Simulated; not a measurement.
## Single-point calculation, with input and output: Ag2S (charge +1)

The run: single-point calculation of Ag2S, charge +1, multiplicity 4. Method and program: UKS B3LYP-D4/def2-TZVP.

The geometry comes from this level: PBE0-D4/def2-TZVP.

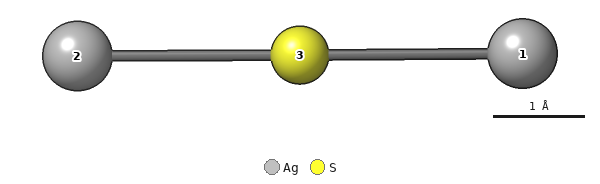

**Figure 1.** The input geometry (ball-and-stick view, seen on its broad side; atoms are numbered from 1 in the order of the input). Sticks mark near contacts. Bond lengths as drawn: Ag–S 2.46 Å.

### Input
```yaml
crystal:
  periodic: [false, false, false]
  atoms:
    - {symbol: Ag, position_ang: [-1.824129, -0.960762, -1.345560]}
    - {symbol: Ag, position_ang: [1.823815, 0.958222, 1.346018]}
    - {symbol: S, position_ang: [0.000314, 0.002541, -0.000467]}
basis:
  gaussian: {orbitals: def2-TZVP, initial_orbitals: start.molden}
total_charge: 1
magnetization: {spin_polarized: true, initial_magnetization: 3}
hamiltonian: {xc: {name: B3LYP}, dispersion: d4}
scf: {omitted_lower_state_checks: [starts]}
output: {orbitals: {seedname: orbitals}}
```

Run on 4 threads of Arm Neoverse V1, 23 GiB of memory available, shared host.

Launched with:
```bash
dft run in.yaml --threads 4 --pin off --events-out ev --progress --plain --max-ram 3916MiB
```

### What the program printed
```
Functional definition: B3LYP
  name "B3LYP"
  cite "Stephens, Devlin, Chabalowski & Frisch, J. Phys. Chem. 98, 11623 (1994) doi:10.1021/j100096a001"
  cite "Becke, Phys. Rev. A 38, 3098 (1988) doi:10.1103/PhysRevA.38.3098"
  cite "Lee, Yang & Parr, Phys. Rev. B 37, 785 (1988) doi:10.1103/PhysRevB.37.785"
  cite "Vosko, Wilk & Nusair, Can. J. Phys. 58, 1200 (1980) doi:10.1139/p80-159"
  parameter a0 = 0.2
  parameter ax = 0.72
  parameter ac = 0.81
  exchange = (1 - a0 - ax)*slater_x + ax*b88_x + a0*exact_x
  correlation = (1 - ac)*vwn_rpa_c + ac*lyp_c
these checks for a lower state are left out or cut short: starts
987 factors; their error is unknown
mean field evaluation 1: about -18829.5365 eV, gradient 4.1e0 eV
mean field evaluation 2: about -18829.5828 eV, gradient 8.0e-2 eV
mean field evaluation 4: about -18829.6440 eV, gradient 7.3e-4 eV
mean field evaluation 8: about -18829.6440 eV, gradient 2.2e-5 eV
mean field -18829.64403868 eV, -691.9766552305 hartree, gradient 2.2e-5 eV, S^2 3.755066; 0 other end points of the search recorded, 0 dependent functions left out
reference -18829.64429024 eV, -691.9766644752 hartree; 28, 25 occupied and 89, 92 virtual orbitals, 987 factors
Total energy: -18829.79523721 eV, -691.9822116737 hartree
Checks for a lower state left out: starts
```

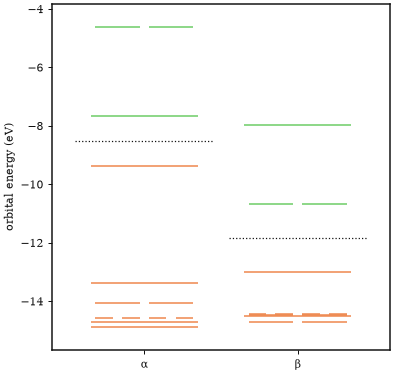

**Figure 2.** Orbital energies near the frontier for α and β spins; the dotted line parts filled from empty levels, and levels within 0.02 eV of each other stand side by side. α: highest filled −9.39 eV, lowest empty −7.65 eV, 1.74 eV apart; β: highest filled −13.01 eV, lowest empty −10.68 eV, 2.33 eV apart.

### Summary

- outcome: converged
- total energy: −18829.7952 eV
- mean-field energy: −18829.6443 eV
- dispersion energy: −0.1509 eV
- ⟨S²⟩: 3.755
- SCF solution under orbital rotations: stable
- HOMO (either spin): −9.39 eV
- LUMO (either spin): −10.68 eV
- wall time: 2.5 s (CPU time 9.2 s)
- peak memory: 0.3 GiB
